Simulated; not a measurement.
# Mg on the V site in LiMgVO₄: how the atoms around it move

Mg on the V site in LiMgVO₄, a crystal with space group Cmcm: neutral, in a supercell of 56 atoms whose total spin moment was set to 1 μB. The atoms were relaxed with PBEsol.

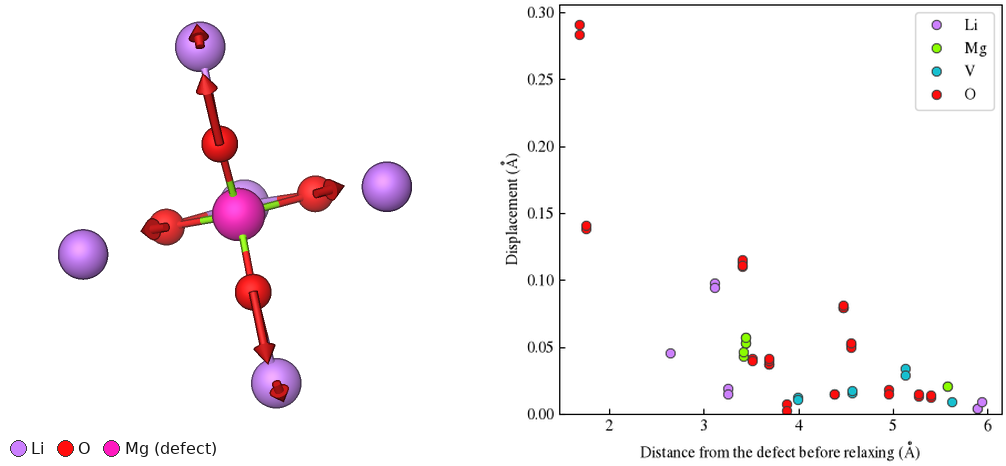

Left: the surroundings of the defect before relaxing, with arrows 5 times as long as the displacements. Right: how far each other atom moves.

The nearest neighbours of the Mg atom are four O. Their distance from it grows from 1.71 to 1.93 Å on average. The largest displacement of another atom is 0.29 Å; beyond 4.2 Å, half the shortest distance between a defect and its periodic image, no atom moves by more than 0.09 Å.

Run time: 3.3 min on 4 threads of Arm Neoverse V1, shared host (relaxation of atoms, PBEsol, spin-polarised, Li8Mg9V7O32, 56 atoms, k-mesh 1×1×1, cutoff 420 eV).
